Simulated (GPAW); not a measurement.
# A GW chain in GPAW: Sr2GaSbO6 (I4/m), part 2 of 2

How does a plane-wave GW calculation on Sr2GaSbO6 (I4/m) run from the first input to the gap?

GPAW 26.7.0; LDA and many-body steps on it, plane waves. Known limits of the many-body steps: not at the basis limit; no spin-orbit coupling.

So far. Step 2 (Ground state): The gap is indirect, with the least direct gap 0.003 eV higher. Step 3 (Bands along the symmetry lines): The gap is 1.173 eV, as in the run before at this level.

## (4) Empty states on the mesh, 4×4×4 mesh, 160 bands

Level of this step: DFT, LDA, plane waves, PAW (GPAW).

The sums over transitions need many empty states on a uniform mesh; this step solves for them.

run.py

```python
import json
import numpy as np
from gpaw.mpi import world
from gpaw import GPAW

calc = GPAW('gs.gpw').fixed_density(kpts={'size': (4, 4, 4), 'gamma': True},
    nbands=186,
    convergence={'bands': 160},
    txt='nscf.txt')
calc.write('full.gpw', mode='all')
res = {}
kpts = calc.get_ibz_k_points()
res['kpts'] = kpts
res['eigenvalues'] = [calc.get_eigenvalues(kpt=k) for k in range(len(kpts))]
res['n_electrons'] = calc.get_number_of_electrons()

if world.rank == 0:
    with open('result.json', 'w') as f:
        json.dump(res, f, default=lambda x: x.tolist())
```

On the command line:

```console
mpirun -n 8 gpaw python run.py
```

Numbers of over 12 decimals in the logs are rounded to 6 here.

Log:

```text
Diagonalizing LCAO Hamiltonian
Converting LCAO to pw mode
convergence criteria:
- Maximum integral of absolute [eigenst]ate change: 4e-08 eV^2 / valence electron
maximum number of iterations: 100

SCF iterations
|iter     |     time |      energy | eigst |  dens |
|iter:   1|  |             | +3.91 |       |
|iter:   2|  |             | +2.59 |       |
|iter:   3|  |             | +1.49 |       |
[...]
|iter:  12|  |             | -6.75 |       |
|iter:  13|  |             | -7.12 |       |
|iter:  14|  |             | -7.72c|       |
SCF steps: 14
  __  _  _
 | _ |_)|_||  |
 |__||  | ||/\| - 26.7.0

Input parameters:
  mode=PW(ecut=600.0),
  convergence={'bands': 160},
  gpts=array([32, 32, 32]),
  kpts=MonkhorstPack(size=(4, 4, 4), gamma=True),
  maxiter=100,
  nbands=186,
  occupations=Occupations(name='fermi-dirac', width=0.001, fixmagmom=False),
  parallel={},
  xc=XC(name='LDA')
# Writing to full.gpw (mode='all')
  [... matrices ...]
```

Elapsed: 1.9 min, on 8 MPI ranks of Arm Neoverse V1, shared host; peak memory 2.3 GiB; 15 min of CPU time.

This step gave:

| Property | Result |
| --- | --- |
| gap | 1.175 eV |
| k of the valence top | 0, 0, 0.25 |
| k of the conduction bottom | 0, 0, 0 |
| least direct gap | 1.176 eV |
| k points computed | 36 |
| lowest point of the top converged band, above the valence top | 48.56 eV |

On this mesh the gap is 1.175 eV.

## (5) Screening and self-energy, 4×4×4 mesh, 150 bands, screening to 65 eV

G0W0 replaces the xc potential by the self-energy, built once from these orbitals. Only a window of levels is corrected, while the sums run over the empty bands that the input names.

This step: G0W0 on LDA, plane waves, PAW.

run.py

```python
import json
import numpy as np
from gpaw.mpi import world
from gpaw.response.g0w0 import G0W0

gw = G0W0('full.gpw',
    filename='gw',
    kpts=[0, 1],
    bands=(35, 39),
    ecut=65,
    nbands=150,
    integrate_gamma='WS',
    ppa=True)
gw.calculate()
res = {mode: {k: v for k, v in r.items() if k != 'sigma_eskwn'}
       for mode, r in gw.all_results.items()}

if world.rank == 0:
    with open('result.json', 'w') as f:
        json.dump(res, f, default=lambda x: x.tolist())
```

On the command line:

```console
mpirun -n 8 gpaw python run.py
```

Log:

```text
Using integrator: PointIntegrator
FrequencyGridDescriptor(from 0.000+0.000j to 0.000+27.211j eV, 2 points)
Nonperiodic BCs:  [False False False]
Using integrator: PointIntegrator
FrequencyGridDescriptor(from 0.000+0.000j to 0.000+27.211j eV, 2 points)
Nonperiodic BCs:  [False False False]
  ___  _ _ _
 |   || | | |
 | | || | | |
 |__ ||_____|
 |___|

BZ k-points: Symmetries present (total): 2

  [... matrices ...]
64 k-points: 4 x 4 x 4 Monkhorst-Pack grid + [1/8,1/8,1/8]
36 k-points in the irreducible part of the Brillouin zone
       k-points in crystal coordinates                weights
   0:     0.00000000    0.00000000    0.00000000          1/64
   1:     0.00000000    0.00000000    0.25000000          2/64
   2:     0.00000000    0.00000000    0.50000000          1/64
   3:     0.00000000    0.25000000   -0.25000000          2/64
   4:     0.00000000    0.25000000    0.00000000          2/64
   5:     0.00000000    0.25000000    0.25000000          2/64
   6:     0.00000000    0.25000000    0.50000000          2/64
   7:     0.00000000    0.50000000    0.00000000          1/64
   8:     0.00000000    0.50000000    0.25000000          2/64
   9:     0.00000000    0.50000000    0.50000000          1/64
          ...
  35:     0.50000000    0.50000000    0.50000000          1/64

Distributing spins, k-points and bands (1 x 2 x 4) over 8 processes
Number of blocks: 1

Quasi particle states:
k-points (IBZ indices): [0, 1]
Band range: (35, 39)
  [... matrices ...]
Computational parameters:
Plane wave cut-off: 65 eV
Number of bands: 150
Coulomb cutoff: None
Broadening: 0.1 eV

fxc modes: GW
Kernel: RPA
Using Godby-Needs plasmon-pole approximation:
  Fitting energy: i*E0, E0 = 1.000 Hartree
Summing all q:

Calculating screened Coulomb potential
No Coulomb truncation
FrequencyGridDescriptor(from 0.000+0.000j to 0.000+27.211j eV, 2 points)
Removing empty qpoint cache files...

Calculating chi0 body with:
    Ground state adapter containing:
    Number of spins: 1
    Number of kpoints: 64
    Number of irreducible kpoints: 36
    Number of completely occupied states: 37
    Number of partially occupied states: 37
    Occupied states memory: 18.5 M / cpu

    Linear response parametrization:
    q_c: [0.0, 0.0, 0.0]
    Number of frequency points: 2
    Planewave cutoff: 65.0
    Number of bands: 150
    Number of planewaves: 169
    Broadening (eta): 1e-06
    comm.size: 8
    kncomm.size: 8
    blockcomm.size: 1

    Memory estimate of potentially large arrays:
        chi0_wGG: 0.871613 M / cpu
Integrating chi0 body.

Symmetries of q_c:
    Direct symmetries (Uq -> q): 2
    Indirect symmetries (TUq -> q): 0
In total 2 allowed symmetries.

  [... matrices ...]
36 groups of equivalent kpoints. 43.75% reduction.

Integral kind: response function
Integrating chi0 head and wings.

Symmetries of q_c:
    Direct symmetries (Uq -> q): 2
    Indirect symmetries (TUq -> q): 0
In total 2 allowed symmetries.

  [... matrices ...]
36 groups of equivalent kpoints. 43.75% reduction.

Integral kind: response function wings

Calculating chi0 body with:
    Ground state adapter containing:
    Number of spins: 1
    Number of kpoints: 64
    Number of irreducible kpoints: 36
    Number of completely occupied states: 37
    Number of partially occupied states: 37
    Occupied states memory: 18.5 M / cpu

    Linear response parametrization:
[... the further q-points ...]

Results:
f:      Occupation numbers
eps:     KS-eigenvalues [eV]
vxc:     KS vxc [eV]
exx:     Exact exchange [eV]
sigma:   Self-energies [eV]
dsigma:  Self-energy derivatives
Z:       Renormalization factors
qp:      QP-energies [eV]

k-point 0 (0): (0.000, 0.000, 0.000)                GW
band       f     eps     vxc     exx   sigma  dsigma       Z      qp
                                                                   GW
  35   1.000   5.724 -20.887 -26.233   5.067  -0.276   0.784   5.507
  36   1.000   5.724 -20.887 -26.233   5.068  -0.276   0.784   5.507
  37   0.000   6.900 -20.056 -17.013  -1.214  -0.217   0.822   8.404
  38   0.000  11.160 -12.118  -6.476  -3.679  -0.167   0.857  12.842

k-point 1 (1): (0.000, 0.000, 0.250)                GW
band       f     eps     vxc     exx   sigma  dsigma       Z      qp
                                                                   GW
  35   1.000   5.138 -20.315 -25.610   4.978  -0.281   0.781   4.891
  36   1.000   5.725 -20.890 -26.244   5.074  -0.276   0.784   5.506
  37   0.000   8.281 -20.495 -16.055  -2.128  -0.215   0.823  10.184
  38   0.000  11.968 -13.656  -7.889  -3.656  -0.178   0.849  13.761
```

Wall time 6.8 min (8 MPI ranks); peak memory 4.9 GiB.

This step gave:

* G0W0 gap on the points computed: 2.897 eV
* least direct G0W0 gap on the computed points: 2.897 eV
* Z at the valence top: 0.7837
* Z at the conduction bottom: 0.8218
* starting gap on the mesh: 1.175 eV
* k of the valence top: 0, 0, 0
* k of the conduction bottom: 0, 0, 0

The gap on the mesh goes from 1.17 eV to 2.90 eV, a correction of +1.72 eV.

Limits: finite bands, cutoff and mesh; no spin-orbit coupling. v1 is the top filled band, c1 the lowest empty one. The levels before and after the correction (eV, zero at the valence-band top of each column):

|  | conduction bottom | valence top |
| --- | --- | --- |
| Kohn-Sham | 1.17 | 0.00 |
| G0W0 | 2.90 | 0.00 |

```
             level  energy (eV)
Kohn-Sham  Γ v2-v1       -0.001
Kohn-Sham     Γ c1        1.175
Kohn-Sham     Γ c2        5.435
     G0W0  Γ v2-v1        0.000
     G0W0     Γ c1        2.897
     G0W0     Γ c2        7.336
```

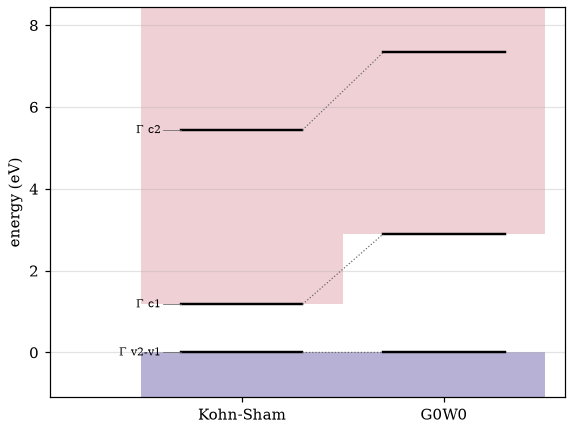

Levels before and after the correction. Shaded: valence and conduction bands.

## (6) Where the time went

Times are wall times on 8 MPI ranks of Arm Neoverse V1, shared host, good to a factor of about two.

| step | time | share | memory (GiB) |
| --- | --- | --- | --- |
| ground state | 3.4 min | 23 % | 2.2 |
| bands along the symmetry lines | 2.7 min | 18 % | 2.3 |
| empty states on the mesh | 1.9 min | 13 % | 2.3 |
| screening and self-energy | 6.8 min | 46 % | 4.9 |

## (7) Results

```json
{
  "LDA gap": "1.17 eV, indirect (only 3 meV under the direct gap)",
  "G0W0 gap on the mesh": "2.90 eV",
  "GW settings": "4×4×4 mesh, 150 bands, screening to 65 eV, Godby-Needs plasmon pole",
  "known limits": "not at the basis limit; no spin-orbit coupling"
}
```

G0W0 moves the gap on the mesh from 1.17 eV to 2.90 eV (+1.72 eV), with Z of 0.78 and 0.82 at the edges. Only 2 of the mesh's irreducible points were corrected, so a valley elsewhere could overtake. The dearest step here is «screening and self-energy». Bands and cutoff are finite, so the gap is not at the basis limit. The miss can reach some tenths of an eV and take either sign; the mesh is an error of its own. These stock PAW sets were not made for GW; the filled d or f shell of Ga lies in the frozen core, which bears on start and correction. In the G0W0 run levels were corrected at 2 k points alone, so a gap called «on the mesh» is the least over those, and an edge elsewhere would be missed. The many-body steps are scalar-relativistic: spin-orbit coupling is not in them.

[Paths, hosts, dates, memory and timing lines, banners, echoed tables and standing remarks are left out of the program output.]

[Logs are printed without paths, hosts, clocks, repeated set-up lines and the standing remarks that a program may print on its own settings, such as how far it seeks lower states.]

[Runs of the session that timed out or met a known fault of the program may be left out.]

[Hosts, paths, dates, database ids (printed as entryN), source tags and the programs' standing remarks are cut or masked in the printed files.]
